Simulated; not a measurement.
**The cluster C₅Si₃: one molecule under many settings**

How do the results and run time of the cluster C₅Si₃ respond when the settings are drawn wide?

Method: the settings change from run to run; program: unnamed code, Gaussian basis.

1 further run of the same task is left out (set aside as unsound or not needed).

## (1) The molecule

The geometry comes from an earlier relaxation with PBE-D4/def2-SVP; it is a stationary point, not always the lowest conformer.

8 atoms, charge 0, spin multiplicity 1.

Atoms are counted from 1 here; the program's logs count them from 0.

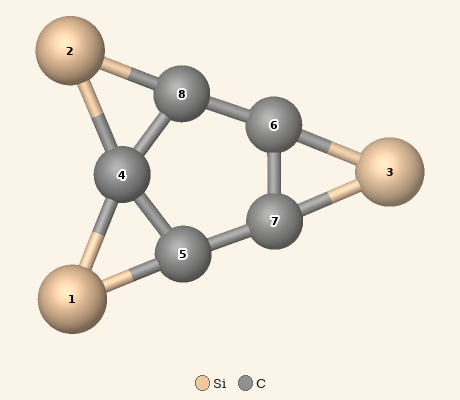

The geometry (silicon light orange, carbon grey); atoms are numbered from 1 in the order of the file.

## (2) PBE0/6-31G*

Contents of in.yaml:

```yaml
crystal:
  periodic: [false, false, false]
  atoms:
    - {symbol: Si, position_ang: [-2.550321, 0.463788, 0.151312]}
    - {symbol: Si, position_ang: [0.438270, 2.552335, 0.188794]}
    - {symbol: Si, position_ang: [1.641360, -2.343976, -0.264273]}
    - {symbol: C, position_ang: [-0.625263, 0.892909, 0.100592]}
    - {symbol: C, position_ang: [-1.078244, -0.509941, 0.006237]}
    - {symbol: C, position_ang: [1.240920, -0.541850, -0.099321]}
    - {symbol: C, position_ang: [0.084064, -1.350300, -0.113906]}
    - {symbol: C, position_ang: [0.849214, 0.837025, 0.030556]}
basis:
  gaussian: {orbitals: "6-31G*"}
hamiltonian: {xc: {name: PBE0}}
scf: {omitted_lower_state_checks: [starts]}
```

Launch:

```
$ dft run in.yaml --threads 4 --pin off --events-out ev --progress --plain --max-ram 8704MiB
```

Output:

```text
Functional definition: PBE0
  name "PBE0"
  cite "Adamo & Barone, J. Chem. Phys. 110, 6158 (1999) doi:10.1063/1.478522"
  cite "Perdew, Burke & Ernzerhof, Phys. Rev. Lett. 77, 3865 (1996) doi:10.1103/PhysRevLett.77.3865"
  parent pbe
  parameter a = 0.25
  parameter kappa = 0.804
  parameter beta = 0.06672455060314922
  exchange = (1 - a)*pbe_x(kappa = kappa, mu = beta*pi^2/3) + a*exact_x
  correlation = pbe_c(beta = beta)
these checks for a lower state are left out or cut short: starts
1225 factors; integrals over basis functions are off by at most 7.9e-4 eV
mean field evaluation 1: about -28781.0714 eV, gradient 6.6e1 eV
mean field evaluation 2: about -28652.7501 eV, gradient 2.0e2 eV
mean field evaluation 4: about -28792.5968 eV, gradient 1.8e1 eV
mean field evaluation 8: about -28793.7139 eV, gradient 8.2e-1 eV
mean field evaluation 16: about -28793.7158 eV, gradient 2.4e-4 eV
mean field -28793.71581806 eV, -1058.1495392323 hartree, gradient 3.3e-5 eV, S^2 0.000000; 0 other end points of the search recorded, 0 dependent functions left out
reference -28793.71584886 eV, -1058.1495403640 hartree; 36, 36 occupied and 96, 96 virtual orbitals, 1225 factors
Total energy: -28793.71584886 eV, -1058.1495403640 hartree
Checks for a lower state left out: starts
```

It took 2.1 s on 4 threads of Arm Neoverse V1, shared host.

## (3) r2SCANh/def2-mTZVPP

Options: charge +1, multiplicity 2, D3(BJ) with three-body dispersion.

Changes to in.yaml since step 2:

```diff
@@ -12,4 +12,7 @@
 basis:
-  gaussian: {orbitals: "6-31G*"}
-hamiltonian: {xc: {name: PBE0}}
+  gaussian: {orbitals: def2-mTZVPP}
+total_charge: 1
+magnetization: {spin_polarized: true, initial_magnetization: 1}
+hamiltonian: {xc: {name: r2SCANh}, dispersion: d3bjatm}
 scf: {omitted_lower_state_checks: [starts]}
+output: {forces: true}
```

The command is unchanged.

Output, shortened:

```text
Functional definition: r2SCANh
  name "r2SCANh"
  cite "Bursch, Neugebauer, Ehlert & Grimme, J. Chem. Phys. 156, 134105 (2022) doi:10.1063/5.0086040"
  cite "Furness, Kaplan, Ning, Perdew & Sun, J. Phys. Chem. Lett. 11, 8208 (2020) doi:10.1021/acs.jpclett.0c02405"
  cite "Furness, Kaplan, Ning, Perdew & Sun, J. Phys. Chem. Lett. 11, 9248 (2020) doi:10.1021/acs.jpclett.0c03077"
  parent r2scan
[...]
1622 factors; integrals over basis functions are off by at most 1.4e-3 eV
[...]
mean field -28799.43101043 eV, -1058.3595686777 hartree, gradient 2.5e-5 eV, S^2 0.762338; 0 other end points of the search recorded, 0 dependent functions left out
[...]
reference -28799.43102572 eV, -1058.3595692397 hartree; 36, 35 occupied and 140, 141 virtual orbitals, 1622 factors
Total energy: -28799.55870239 eV, -1058.3642612708 hartree
Atom 0 at    -2.550321     0.463788     0.151312 Å, force     0.644196    -0.305471    -0.053829 eV/Å
Atom 1 at     0.438270     2.552335     0.188794 Å, force     0.066405    -0.709286    -0.060884 eV/Å
Atom 2 at     1.641360    -2.343976    -0.264273 Å, force    -0.884510     1.263257     0.142592 eV/Å
Atom 3 at    -0.625263     0.892909     0.100592 Å, force     0.358635    -0.511957    -0.057512 eV/Å
Atom 4 at    -1.078244    -0.509941     0.006237 Å, force     0.222675    -0.956579    -0.087452 eV/Å
Atom 5 at     1.240920    -0.541850    -0.099321 Å, force     0.584985     1.717158     0.113861 eV/Å
Atom 6 at     0.084064    -1.350300    -0.113906 Å, force    -1.815359     0.039879     0.083477 eV/Å
Atom 7 at     0.849214     0.837025     0.030556 Å, force     0.822973    -0.537000    -0.080254 eV/Å
Dipole moment:     0.050291    -0.071839    -0.008069 e Å
Checks for a lower state left out: starts
```

Run time: 15 s. Hardware: 4 threads of Arm Neoverse V1, shared host; peak memory 0.77 GiB.

Largest force 1.818 eV/Å, ⟨S²⟩ 0.762.

## (4) revPBE/def2-mTZVPP

Options: charge +1, multiplicity 2, a grid of angular degree 11.

Changes to in.yaml since step 3:

```diff
@@ -12,7 +12,6 @@
 basis:
-  gaussian: {orbitals: def2-mTZVPP}
+  gaussian: {orbitals: def2-mTZVPP, final_grid: {core_spheres: 5, valence_spheres: 4, degree: 11}}
 total_charge: 1
 magnetization: {spin_polarized: true, initial_magnetization: 1}
-hamiltonian: {xc: {name: r2SCANh}, dispersion: d3bjatm}
+hamiltonian: {xc: {name: revPBE}}
 scf: {omitted_lower_state_checks: [starts]}
-output: {forces: true}
```

The command is unchanged.

Output:

```text
Functional definition: revPBE
  name "revPBE"
  cite "Zhang & Yang, Phys. Rev. Lett. 80, 890 (1998) doi:10.1103/PhysRevLett.80.890"
  cite "Perdew, Burke & Ernzerhof, Phys. Rev. Lett. 77, 3865 (1996) doi:10.1103/PhysRevLett.77.3865"
  parameter kappa = 1.245
  parameter beta = 0.06672455060314922
  exchange = pbe_x(kappa = kappa, mu = beta*pi^2/3)
  correlation = pbe_c(beta = beta)
these checks for a lower state are left out or cut short: starts
1652 factors; their error is unknown
mean field evaluation 1: about -28748.3716 eV, gradient 9.2e1 eV
mean field evaluation 2: about -28087.7412 eV, gradient 2.9e2 eV
mean field evaluation 4: about -28795.8979 eV, gradient 2.4e1 eV
mean field evaluation 8: about -28799.4895 eV, gradient 1.1e0 eV
mean field evaluation 16: about -28799.4288 eV, gradient 9.6e-3 eV
mean field -28799.42884571 eV, -1058.3594891258 hartree, gradient 4.7e-5 eV, S^2 0.754029; 0 other end points of the search recorded, 0 dependent functions left out
reference -28799.42890504 eV, -1058.3594913061 hartree; 36, 35 occupied and 140, 141 virtual orbitals, 1652 factors
Total energy: -28799.42890504 eV, -1058.3594913061 hartree
Checks for a lower state left out: starts
```

Wall time 2.4 s (4 threads of Arm Neoverse V1, shared host).

⟨S²⟩ 0.754.

## (5) revPBE0/pcseg-2

Changes to in.yaml since step 4:

```diff
@@ -12,6 +12,4 @@
 basis:
-  gaussian: {orbitals: def2-mTZVPP, final_grid: {core_spheres: 5, valence_spheres: 4, degree: 11}}
-total_charge: 1
-magnetization: {spin_polarized: true, initial_magnetization: 1}
-hamiltonian: {xc: {name: revPBE}}
-scf: {omitted_lower_state_checks: [starts]}
+  gaussian: {orbitals: pcseg-2}
+hamiltonian: {xc: {name: revPBE0}}
+output: {forces: true}
```

Launched as before.

Output, shortened:

```text
Functional definition: revPBE0
  name "revPBE0"
  cite "Zhang & Yang, Phys. Rev. Lett. 80, 890 (1998) doi:10.1103/PhysRevLett.80.890"
  cite "Adamo & Barone, J. Chem. Phys. 110, 6158 (1999) doi:10.1063/1.478522"
  cite "Perdew, Burke & Ernzerhof, Phys. Rev. Lett. 77, 3865 (1996) doi:10.1103/PhysRevLett.77.3865"
[...]
1685 factors; their error is unknown
[...]
mean field -28806.59798558 eV, -1058.6229501565 hartree, gradient 2.6e-5 eV, S^2 0.000000; 0 other end points of the search recorded, 0 dependent functions left out
[...]
reference -28806.59802691 eV, -1058.6229516756 hartree; 36, 36 occupied and 216, 216 virtual orbitals, 1685 factors
Total energy: -28806.59802691 eV, -1058.6229516756 hartree
Atom 0 at    -2.550321     0.463788     0.151312 Å, force     0.888891    -0.333712    -0.067007 eV/Å
Atom 1 at     0.438270     2.552335     0.188794 Å, force     0.009066    -0.948633    -0.077846 eV/Å
Atom 2 at     1.641360    -2.343976    -0.264273 Å, force    -0.553826     0.791041     0.089302 eV/Å
Atom 3 at    -0.625263     0.892909     0.100592 Å, force     0.105897    -0.151099    -0.016924 eV/Å
Atom 4 at    -1.078244    -0.509941     0.006237 Å, force    -0.256755     0.483894     0.051380 eV/Å
Atom 5 at     1.240920    -0.541850    -0.099321 Å, force    -0.387237    -0.455665    -0.020112 eV/Å
Atom 6 at     0.084064    -1.350300    -0.113906 Å, force     0.561122     0.207386    -0.008345 eV/Å
Atom 7 at     0.849214     0.837025     0.030556 Å, force    -0.367158     0.406788     0.049551 eV/Å
Dipole moment:    -0.152705     0.218062     0.024608 e Å
```

Run time: 7.5 s. Hardware: 4 threads of Arm Neoverse V1, shared host; peak memory 0.9 GiB.

Largest force 0.970 eV/Å, dipole 1.28 D.

## (6) BHLYP/def2-SVPD

Options: charge -1, multiplicity 2, a grid of angular degree 11, D4 dispersion.

Changes to in.yaml since step 5:

```diff
@@ -12,4 +12,6 @@
 basis:
-  gaussian: {orbitals: pcseg-2}
-hamiltonian: {xc: {name: revPBE0}}
-output: {forces: true}
+  gaussian: {orbitals: def2-SVPD, final_grid: {core_spheres: 5, valence_spheres: 4, degree: 11}}
+total_charge: -1
+magnetization: {spin_polarized: true, initial_magnetization: 1}
+hamiltonian: {xc: {name: BHLYP}, dispersion: d4}
+scf: {omitted_lower_state_checks: [starts]}
```

Same command.

Output, shortened:

```text
Functional definition: BHLYP
  name "BHLYP"
  cite "Becke, J. Chem. Phys. 98, 1372 (1993) doi:10.1063/1.464304"
  cite "Becke, Phys. Rev. A 38, 3098 (1988) doi:10.1103/PhysRevA.38.3098"
  cite "Lee, Yang & Parr, Phys. Rev. B 37, 785 (1988) doi:10.1103/PhysRevB.37.785"
[...]
1773 factors; their error is unknown
[...]
mean field -28796.79733309 eV, -1058.2627828207 hartree, gradient 6.4e-6 eV, S^2 0.788849; 0 other end points of the search recorded, 0 dependent functions left out
reference -28796.79749400 eV, -1058.2627887343 hartree; 37, 36 occupied and 135, 136 virtual orbitals, 1773 factors
Total energy: -28797.46987316 eV, -1058.2874982124 hartree
Checks for a lower state left out: starts
```

Run time: 15 s. Hardware: 4 threads of Arm Neoverse V1, shared host; peak memory 1.1 GiB.

⟨S²⟩ 0.789.

## (7) SVWN5/ANO-RCC-VTZP

Options: unrestricted orbitals, the search for lower states set to full.

Changes to in.yaml since step 6:

```diff
@@ -12,6 +12,6 @@
 basis:
-  gaussian: {orbitals: def2-SVPD, final_grid: {core_spheres: 5, valence_spheres: 4, degree: 11}}
-total_charge: -1
-magnetization: {spin_polarized: true, initial_magnetization: 1}
-hamiltonian: {xc: {name: BHLYP}, dispersion: d4}
-scf: {omitted_lower_state_checks: [starts]}
+  gaussian: {orbitals: ANO-RCC-VTZP}
+magnetization: {spin_polarized: true, initial_magnetization: 0}
+hamiltonian: {xc: {name: SVWN5}}
+scf: {lower_state_search: full}
+output: {forces: true}
```

Launched as before.

Output, shortened:

```text
Functional definition: SVWN5
  name "SVWN5"
  cite "Dirac, Proc. Camb. Phil. Soc. 26, 376 (1930) doi:10.1017/S0305004100016108"
  cite "Slater, Phys. Rev. 81, 385 (1951) doi:10.1103/PhysRev.81.385"
  cite "Vosko, Wilk & Nusair, Can. J. Phys. 58, 1200 (1980) doi:10.1139/p80-159"
[...]
2014 factors; their error is unknown
[...]
mean field -28724.98539010 eV, -1055.6237425919 hartree, gradient 7.3e-6 eV, S^2 0.000000; 1 other end points of the search recorded, 0 dependent functions left out
[...]
reference -28724.98544008 eV, -1055.6237444284 hartree; 36, 36 occupied and 216, 216 virtual orbitals, 2014 factors
Total energy: -28724.98544008 eV, -1055.6237444284 hartree
Relativity: scalar
Atom 0 at    -2.550321     0.463788     0.151312 Å, force     0.775955    -0.193004    -0.050464 eV/Å
Atom 1 at     0.438270     2.552335     0.188794 Å, force    -0.084536    -0.794404    -0.061092 eV/Å
Atom 2 at     1.641360    -2.343976    -0.264273 Å, force    -0.454427     0.649085     0.073270 eV/Å
Atom 3 at    -0.625263     0.892909     0.100592 Å, force     0.233347    -0.333096    -0.037463 eV/Å
Atom 4 at    -1.078244    -0.509941     0.006237 Å, force     0.347918     0.367726     0.015005 eV/Å
Atom 5 at     1.240920    -0.541850    -0.099321 Å, force    -0.623906    -0.060704     0.022664 eV/Å
Atom 6 at     0.084064    -1.350300    -0.113906 Å, force     0.270878     0.564889     0.033734 eV/Å
Atom 7 at     0.849214     0.837025     0.030556 Å, force    -0.465227    -0.200493     0.004345 eV/Å
Dipole moment:    -0.152343     0.217545     0.024546 e Å
```

Run time: 15 s. Hardware: 4 threads of Arm Neoverse V1, shared host; peak memory 1 GiB.

Largest force 0.801 eV/Å, dipole 1.28 D, ⟨S²⟩ 0.000.

## (8) B97/def2-SVPD

Changes to in.yaml since step 7:

```diff
@@ -12,6 +12,3 @@
 basis:
-  gaussian: {orbitals: ANO-RCC-VTZP}
-magnetization: {spin_polarized: true, initial_magnetization: 0}
-hamiltonian: {xc: {name: SVWN5}}
-scf: {lower_state_search: full}
-output: {forces: true}
+  gaussian: {orbitals: def2-SVPD}
+hamiltonian: {xc: {name: B97}}
```

Launched as before.

Output, shortened:

```text
Functional definition: B97
  name "B97"
  cite "Becke, J. Chem. Phys. 107, 8554 (1997) doi:10.1063/1.475007"
[...]
      + integral(e_c_pw_opposite_spin*poly(b97_u_opposite, cos0, cos1, cos2))
1556 factors; their error is unknown
[...]
mean field -28794.99693187 eV, -1058.1966192963 hartree, gradient 8.0e-5 eV, S^2 0.000000; 0 other end points of the search recorded, 0 dependent functions left out
reference -28794.99696072 eV, -1058.1966203564 hartree; 36, 36 occupied and 136, 136 virtual orbitals, 1556 factors
Total energy: -28794.99696072 eV, -1058.1966203564 hartree
```

It took 6.5 s on 4 threads of Arm Neoverse V1, shared host.

## (9) The runs in one table

| level | charge | multiplicity | geometry | functions | energy (eV) | time |
| --- | --- | --- | --- | --- | --- | --- |
| PBE0/6-31G* | 0 | 1 | relaxed | 132 | -28793.716 | 2.1 s |
| r2SCANh/def2-mTZVPP | 1 | 2 | relaxed | 176 | -28799.559 | 15 s |
| revPBE/def2-mTZVPP | 1 | 2 | relaxed | 176 | -28799.429 | 2.4 s |
| revPBE0/pcseg-2 | 0 | 1 | relaxed | 252 | -28806.598 | 7.5 s |
| BHLYP/def2-SVPD | -1 | 2 | relaxed | 172 | -28797.470 | 15 s |
| SVWN5/ANO-RCC-VTZP | 0 | 1 | relaxed | 252 | -28724.985 | 15 s |
| B97/def2-SVPD | 0 | 1 | relaxed | 172 | -28794.997 | 6.5 s |

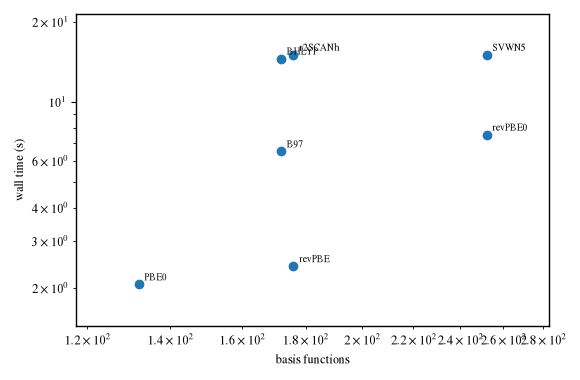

Wall time against the number of basis functions (shared host).

## (10) Summary of results

| quantity | value |
| --- | --- |
| runs | 7 |
| quickest | PBE0/6-31G*, 2.1 s |
| slowest | r2SCANh/def2-mTZVPP, 15 s |
| spread of total energies, same state and geometry | 81.6 eV |
| dipole, same state and geometry | 1.28 to 1.28 D |

Run time spans a factor of 7, from PBE0/6-31G* to r2SCANh/def2-mTZVPP. The jobs differ in tasks and options as well as level. Total energies at one charge and spin differ by 82 eV between levels, so only differences within one level mean anything. Some of these runs are scalar-relativistic and others not, which shifts the totals of all-electron atoms past neon by eV; core potentials, where a basis has them, take the core out of the total altogether. At the PBE-D4/def2-SVP geometry and in the same state, runs without warnings or point charges leave forces up to 0.97 eV/Å (revPBE0/pcseg-2).
